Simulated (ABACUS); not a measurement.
**Band-structure run of Bi**

System: Bi (1 atom in the cell).
Method: Kohn-Sham DFT of a periodic cell, PBE, unnamed-code NC PBE, no spin polarisation (ABACUS 3.10.1).

The structure derives from a Materials Project entry. It belongs to a series of runs on one base structure; here: bands on the converged density.

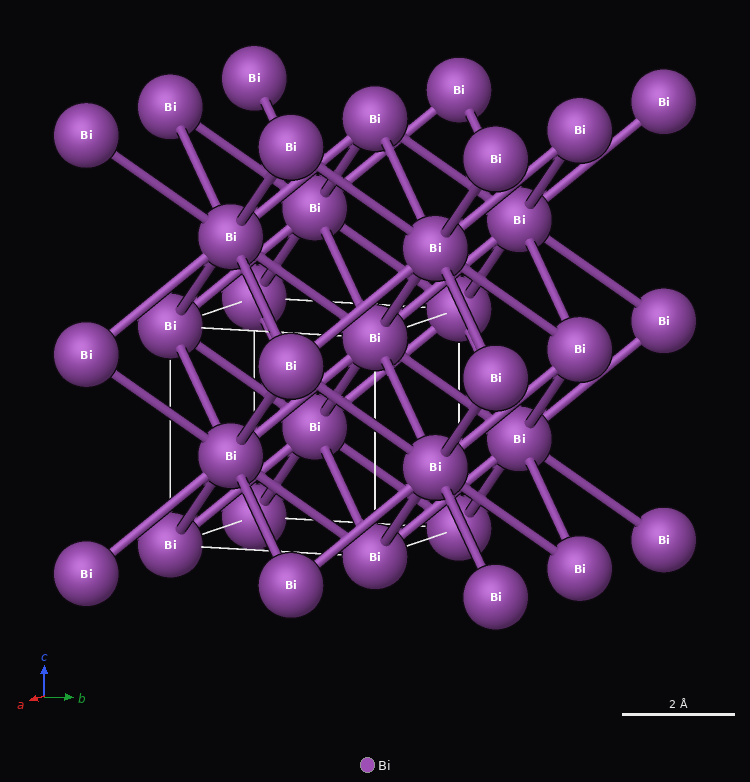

**Figure 1.** The structure as given in the input (ball-and-stick view of the cell 2 times as large as that of the calculation, set on its symmetry axes, repeated 2 × 2 × 2, seen slightly off an axis). Near neighbours in the crystal (not all of them lie inside the picture): Bi has 8 Bi at 3.43 Å.

## Input file
```
INPUT_PARAMETERS
suffix              Bi
calculation         nscf
basis_type          lcao
pseudo_dir          ./
orbital_dir         ./
symmetry            -1
dft_functional      pbe
ecutwfc             100.0
pseudo_rcut         10
nspin               1
nbands              18
ks_solver           genelpa
smearing_method     fd
smearing_sigma      0.00367493
scf_thr             1e-07
scf_nmax            100
mixing_type         broyden
mixing_beta         0.7
init_chg            file
out_band            1
```

## File STRU
```
ATOMIC_SPECIES
Bi 208.9804 Bi.upf

NUMERICAL_ORBITAL
Bi_confined-atom_8au_3s3p3d1f.orb

LATTICE_CONSTANT
1.8897261246

LATTICE_VECTORS
1.9814305318 1.9814305318 1.9814305318
-1.9814305318 1.9814305318 1.9814305318
-1.9814305318 -1.9814305318 1.9814305318

ATOMIC_POSITIONS
Direct

Bi
0.0
1
0.0000000000 0.0000000000 0.0000000000 1 1 1
```

## File KPT
```
K_POINTS
8
Line
0.00000000 0.00000000 0.00000000 10 // G
-0.50000000 -0.50000000 -0.50000000 10 // H
0.00000000 0.00000000 -0.50000000 10 // N
0.00000000 0.00000000 0.00000000 10 // G
-0.25000000 0.25000000 -0.25000000 10 // P
-0.50000000 -0.50000000 -0.50000000 1 // H
-0.25000000 0.25000000 -0.25000000 10 // P
0.00000000 0.00000000 -0.50000000 1 // N
```

Run on 4 threads of Intel Xeon @ 2.90GHz (Ice Lake), 16 GiB of memory available, shared host.

Command:
```bash
OMP_NUM_THREADS=1 mpirun -np 4 abacus > log
```

## The program's output
```
ABACUS v3.10.1

               Atomic-orbital Based Ab-initio Computation at UStc

 ------------------------------------------------------------------------------------

 READING GENERAL INFORMATION
                           global_out_dir = OUT.Bi/
                           global_in_card = INPUT
                               pseudo_dir = ./
                              orbital_dir = ./
                                    DSIZE = 4
                                    GSIZE = 1

 READING UNITCELL INFORMATION
                                    ntype = 1
                  lattice constant (Bohr) = 1.88973
              lattice constant (Angstrom) = 1

 READING ATOM TYPE 1
                               atom label = Bi
                      L=0, number of zeta = 3
                      L=1, number of zeta = 3
                      L=2, number of zeta = 3
                      L=3, number of zeta = 1
             number of atom for this type = 1

                        TOTAL ATOM NUMBER = 1
DIRECT COORDINATES
    atom                   x                   y                   z     mag                  vx                  vy                  vz
taud_Bi1            0.0000000000        0.0000000000        0.0000000000  0.0000        0.0000000000        0.0000000000        0.0000000000

                          Volume (Bohr^3) = 209.987
                             Volume (A^3) = 31.1169

 Lattice vectors: (Cartesian coordinate: in unit of a_0)
             +1.98143            +1.98143            +1.98143
             -1.98143            +1.98143            +1.98143
             -1.98143            -1.98143            +1.98143
 Reciprocal vectors: (Cartesian coordinate: in unit of 2 pi/a_0)
            +0.252343                  -0           +0.252343
            -0.252343           +0.252343                  -0
                   +0           -0.252343           +0.252343
 The esolver type has been set to : ksdft_lcao

                PAO radial cut off (Bohr) = 10

 Read in pseudopotential file is Bi.upf
                     pseudopotential type = NC
          exchange-correlation functional = PBE
                 nonlocal core correction = 1
                        valence electrons = 15
                                     lmax = 3
                           number of zeta = 3
                     number of projectors = 9
                           L of projector = 0
                           L of projector = 0
                           L of projector = 0
                           L of projector = 1
                           L of projector = 1
                           L of projector = 1
                           L of projector = 2
                           L of projector = 2
                           L of projector = 3
     initial pseudo atomic orbital number = 9

 SETUP THE ELECTRONS NUMBER
            electron number of element Bi = 15
      total electron number of element Bi = 15
            AUTOSET number of electrons:  = 15
                           occupied bands = 8
                                   NLOCAL = 34
                                   NBANDS = 18
                                   NBANDS = 18
                                   NLOCAL = 34

%%%%%%%%%%%%%%%%%%%%%%%%%%%%%%%%%%%%%%%%%%%%%%%%%%%%%%%%%%%%%%%%%%%%%%%%%%%%%%%%%%%%%%%%%%%%%%%%%%%%%%%%%%
 Warning: the number of valence electrons in pseudopotential > 5 for Bi: [Xe] 4f14 5d10 6s2 6p3
 Pseudopotentials with additional electrons can yield (more) accurate outcomes, but may be less efficient.
 If you're confident that your chosen pseudopotential is appropriate, you can safely ignore this warning.
%%%%%%%%%%%%%%%%%%%%%%%%%%%%%%%%%%%%%%%%%%%%%%%%%%%%%%%%%%%%%%%%%%%%%%%%%%%%%%%%%%%%%%%%%%%%%%%%%%%%%%%%%%

 SETUP THE PLANE WAVE BASIS
 energy cutoff for charge/potential (unit:Ry) = 400
            fft grid for charge/potential = [ 45, 45, 45 ]
                        fft grid division = [ 3, 3, 3 ]
        big fft grid for charge/potential = [ 15, 15, 15 ]
                                     nbxx = 900
                                     nrxx = 24300

 SETUP PLANE WAVES FOR CHARGE/POTENTIAL
                    number of plane waves = 28483
                         number of sticks = 1259

 PARALLEL PW FOR CHARGE/POTENTIAL
     PROC   COLUMNS(POT)             PW
        1            315           7122
        2            314           7119
        3            315           7121
        4            315           7121
 --------------- sum -------------------
        4           1259          28483
                            number of |g| = 258
                                  max |g| = 36.1685
                                  min |g| = 0.127354

----------- Double Check Mixing Parameters Begin ------------
mixing_type: broyden
mixing_beta: 0.7
mixing_gg0: 1
mixing_gg0_min: 0.1
mixing_ndim: 8
----------- Double Check Mixing Parameters End ------------

 SETUP K-POINTS
                                    nspin = 1
                                   nkstot = 62
K-POINTS DIRECT COORDINATES
 KPOINTS    DIRECT_X    DIRECT_Y    DIRECT_Z  WEIGHT
       1  0.00000000  0.00000000  0.00000000  1.0000
       2 -0.05000000 -0.05000000 -0.05000000  1.0000
       3 -0.10000000 -0.10000000 -0.10000000  1.0000
       4 -0.15000000 -0.15000000 -0.15000000  1.0000
       5 -0.20000000 -0.20000000 -0.20000000  1.0000
       6 -0.25000000 -0.25000000 -0.25000000  1.0000
       7 -0.30000000 -0.30000000 -0.30000000  1.0000
       8 -0.35000000 -0.35000000 -0.35000000  1.0000
       9 -0.40000000 -0.40000000 -0.40000000  1.0000
      10 -0.45000000 -0.45000000 -0.45000000  1.0000
      11 -0.50000000 -0.50000000 -0.50000000  1.0000
      12 -0.45000000 -0.45000000 -0.50000000  1.0000
      13 -0.40000000 -0.40000000 -0.50000000  1.0000
      14 -0.35000000 -0.35000000 -0.50000000  1.0000
      15 -0.30000000 -0.30000000 -0.50000000  1.0000
      16 -0.25000000 -0.25000000 -0.50000000  1.0000
      17 -0.20000000 -0.20000000 -0.50000000  1.0000
      18 -0.15000000 -0.15000000 -0.50000000  1.0000
      19 -0.10000000 -0.10000000 -0.50000000  1.0000
      20 -0.05000000 -0.05000000 -0.50000000  1.0000
      21  0.00000000  0.00000000 -0.50000000  1.0000
      22  0.00000000  0.00000000 -0.45000000  1.0000
      23  0.00000000  0.00000000 -0.40000000  1.0000
      24  0.00000000  0.00000000 -0.35000000  1.0000
      25  0.00000000  0.00000000 -0.30000000  1.0000
      26  0.00000000  0.00000000 -0.25000000  1.0000
      27  0.00000000  0.00000000 -0.20000000  1.0000
      28  0.00000000  0.00000000 -0.15000000  1.0000
      29  0.00000000  0.00000000 -0.10000000  1.0000
      30  0.00000000  0.00000000 -0.05000000  1.0000
[... 32 further k points ...]

           k-point number in this process = 62
       minimum distributed K point number = 62

[... K-POINTS CARTESIAN COORDINATES: 62 rows ...]

[... K-POINTS DIRECT COORDINATES: 62 rows ...]

 SETUP PLANE WAVES FOR WAVE FUNCTIONS
     energy cutoff for wavefunc (unit:Ry) = 100
              fft grid for wave functions = [ 45, 45, 45 ]
                    number of plane waves = 4537
                         number of sticks = 375

 PARALLEL PW FOR WAVE FUNCTIONS
     PROC   COLUMNS(POT)             PW
        1             94           1135
        2             93           1134
        3             94           1134
        4             94           1134
 --------------- sum -------------------
        4            375           4537

 SET NONLOCAL PSEUDOPOTENTIAL PROJECTORS
 max number of nonlocal projetors among all species is 9

 -------------------------------------------
 NONSELF-CONSISTENT
 -------------------------------------------

 SETUP SEARCHING RADIUS FOR PROGRAM TO SEARCH ADJACENT ATOMS
                  longest orb rcut (Bohr) = 8
   longest nonlocal projector rcut (Bohr) = 2.54
                     search radius (Bohr) = 21.1
              searching radius is (Bohr)) = 21.1
         searching radius unit is (Bohr)) = 1.89
                         PeriodicBoundary = 1
                        Radius(unit:lat0) = 11.2
                                   glayer = [ 5, 5, 5 ]
                             glayer_minus = [ 4, 4, 4 ]

Find the coordinate range of the input atom(unit:lat0).
                                  min_tau = [ -23.8, -23.8, -23.8 ]
                                  max_tau = [ 23.8, 23.8, 23.8 ]
                                BoxNumber = [ 9, 9, 9 ]

 SETUP EXTENDED REAL SPACE GRID FOR GRID INTEGRATION
                          real space grid = [ 45, 45, 45 ]
                 big cell numbers in grid = [ 15, 15, 15 ]
             meshcell numbers in big cell = [ 3, 3, 3 ]
                        extended fft grid = [ 23, 23, 23 ]
                dimension of extened grid = [ 62, 62, 62 ]
                            UnitCellTotal = 125
              Atom number in sub-FFT-grid = 1
    Local orbitals number in sub-FFT-grid = 34
                                ParaV.nnr = 18785
                                 init_chg = file
 try to read charge from file
 Read in the charge density: OUT.Bi//Bi-CHARGE-DENSITY.restart

 LCAO ALGORITHM --------------- ION=   1  ELEC=   1--------------------------------
[... levels at 62 k points of this process ...]

 Density error is 0.00000000000
----------------------------------------------------------
     Energy           Rydberg                 eV
----------------------------------------------------------
 E_KohnSham     -188.1190968464      -2559.4916197255
 E_KS(sigma->0) -188.1189957858      -2559.4902447255
 E_Harris       -188.1190968464      -2559.4916197255
 E_band         -5.8627209911        -79.7664112634
 E_one_elec     -41.6978322246       -567.3281125030
 E_Hartree      30.9295774389        420.8184899015
 E_xc           -68.0092172793       -925.3128715181
 E_Ewald        -109.3414226603      -1487.6663756060
 E_entropy(-TS) -0.0002021212        -0.0027500000
 E_descf        0.0000000000         0.0000000000
 E_exx          0.0000000000         0.0000000000
 E_Fermi        0.8375867255         11.3959520358
----------------------------------------------------------

 charge density convergence is achieved
 final etot is -2559.4916197 eV
 EFERMI = 11.395952036 eV

 STATE ENERGY(eV) AND OCCUPATIONS    NSPIN == 1
 1/62 kpoint (Cartesian) = 0.0000 0.0000 0.0000 (895 pws)
       1       -11.1427      0.0322581
       2       -11.1427      0.0322581
       3       -11.1427      0.0322581
       4       -11.0189      0.0322581
       5       -11.0189      0.0322581
       6       -1.59984      0.0322581
       7        17.0673    1.76963e-51
       8        17.0673    1.76963e-51
       9        17.0673    1.76963e-51
      10        21.7134        0.00000
      11        23.5988        0.00000
      12        23.5988        0.00000
      13        23.5988        0.00000
      14        24.8485        0.00000
      15        24.8485        0.00000
      16        27.8886        0.00000
      17        27.8886        0.00000
      18        27.8886        0.00000

 2/62 kpoint (Cartesian) = 0.0000 0.0000 -0.025234 (894 pws)
       1       -11.1392      0.0322581
       2       -11.1392      0.0322581
       3       -11.1380      0.0322581
       4       -11.0222      0.0322581
       5       -11.0184      0.0322581
       6       -1.50872      0.0322581
       7        16.3218    5.28815e-45
       8        16.7671    7.17484e-49
       9        16.7671    7.17484e-49
      10        22.3933        0.00000
      11        22.8177        0.00000
      12        22.8940        0.00000
      13        22.8940        0.00000
      14        23.6469        0.00000
      15        25.2159        0.00000
      16        25.7607        0.00000
      17        25.7607        0.00000
      18        29.7890        0.00000

 3/62 kpoint (Cartesian) = 0.0000 0.0000 -0.050469 (889 pws)
       1       -11.1288      0.0322581
       2       -11.1288      0.0322581
       3       -11.1242      0.0322581
       4       -11.0318      0.0322581
       5       -11.0182      0.0322581
       6       -1.23744      0.0322581
       7        14.8952    1.30128e-32
       8        15.9668    6.40517e-42
       9        15.9668    6.40517e-42
      10        20.7802    9.95160e-84
      11        22.2385        0.00000
      12        22.2385        0.00000
      13        23.3540        0.00000
      14        23.7933        0.00000
      15        26.6378        0.00000
      16        26.9800        0.00000
      17        26.9800        0.00000
      18        31.7565        0.00000

 4/62 kpoint (Cartesian) = 0.0000 0.0000 -0.075703 (891 pws)
       1       -11.1116      0.0322581
       2       -11.1116      0.0322581
       3       -11.1029      0.0322581
       4       -11.0469      0.0322581
       5       -11.0212      0.0322581
       6      -0.792743      0.0322581
       7        13.4618    3.67177e-20
       8        14.9063    1.04340e-32
       9        14.9063    1.04340e-32
      10        19.3626    2.04771e-71
      11        22.4357        0.00000
      12        22.4357        0.00000
      13        24.0438        0.00000
      14        24.1723        0.00000
      15        29.0590        0.00000
      16        29.0590        0.00000
      17        29.2142        0.00000
      18        32.3115        0.00000

 5/62 kpoint (Cartesian) = 0.0000 0.0000 -0.10094 (879 pws)
       1       -11.0882      0.0322581
       2       -11.0882      0.0322581
       3       -11.0760      0.0322581
       4       -11.0660      0.0322581
       5       -11.0308      0.0322581
       6      -0.184127      0.0322581
       7        12.1603    7.40900e-09
       8        13.7960    4.58906e-23
       9        13.7960    4.58906e-23
      10        18.2735    5.90492e-62
      11        23.0842        0.00000
      12        23.0842        0.00000
      13        24.4076        0.00000
      14        25.3548        0.00000
      15        29.7227        0.00000
      16        31.5332        0.00000
      17        31.5332        0.00000
      18        32.4192        0.00000

 6/62 kpoint (Cartesian) = 0.0000 0.0000 -0.12617 (878 pws)
       1       -11.0874      0.0322581
       2       -11.0598      0.0322581
       3       -11.0598      0.0322581
       4       -11.0488      0.0322581
       5       -11.0463      0.0322581
       6       0.559957      0.0322581
       7        11.0746      0.0322060
       8        12.7553    5.02682e-14
       9        12.7553    5.02682e-14
      10        17.3960    2.47152e-54
      11        24.0293        0.00000
      12        24.0293        0.00000
      13        24.6250        0.00000
      14        24.9027        0.00000
      15        26.6414        0.00000
      16        34.1790        0.00000
      17        34.1790        0.00000
      18        35.1324        0.00000

[... levels at 56 further k points ...]

 --------------------------------------------
 !FINAL_ETOT_IS -2559.491619725519 eV
 --------------------------------------------

 Output bands in file: OUT.Bi/BANDS_1.dat
```

## Standard output
```
ABACUS v3.10.1

               Atomic-orbital Based Ab-initio Computation at UStc

%%%%%%%%%%%%%%%%%%%%%%%%%%%%%%%%%%%%%%%%%%%%%%%%%%%%%%%%%%%%%%%%%%%%%%%%%%%%%%%%%%%%%%%%%%%%%%%%%%%%%%%%%
 Warning: the number of valence electrons in pseudopotential > 5 for Bi: [Xe] 4f14 5d10 6s2 6p3
 Pseudopotentials with additional electrons can yield (more) accurate outcomes, but may be less efficient.
 If you're confident that your chosen pseudopotential is appropriate, you can safely ignore this warning.
%%%%%%%%%%%%%%%%%%%%%%%%%%%%%%%%%%%%%%%%%%%%%%%%%%%%%%%%%%%%%%%%%%%%%%%%%%%%%%%%%%%%%%%%%%%%%%%%%%%%%%%%%

 UNIFORM GRID DIM        : 45 * 45 * 45
 UNIFORM GRID DIM(BIG)   : 15 * 15 * 15
 ---------------------------------------------------------
 ---------------------------------------------------------
 SPIN    KPOINTS         PROCESSORS  THREADS     NBASE
 1       62              4           4           34
 ---------------------------------------------------------
 Use Systematically Improvable Atomic bases
 ---------------------------------------------------------
 ELEMENT ORBITALS        NBASE       NATOM       XC
 Bi      3s3p3d1f-8au    34          1
 ---------------------------------------------------------
 Initial plane wave basis and FFT box
 ---------------------------------------------------------
 -------------------------------------------
 NONSELF-CONSISTENT :
 -------------------------------------------
 START CHARGE      : file
 ITER       ETOT/eV          EDIFF/eV         DRHO     TIME/s
 GE1     -2.55949162e+03   0.00000000e+00   0.0000e+00   0.44
```

## Key numbers

- outcome: converged
- space group (tolerance 0.01 Å): Im-3m (229)
- electrons treated: 15
- Fermi energy of the self-consistent step: 11.976 eV
- wall time: 0.97 s (CPU time 3.5 s)
- peak memory: 0.4 GiB

## Remarks

Points of doubt noted for this run: home made orbitals. Spin–orbit coupling is left out, which matters for Bi.
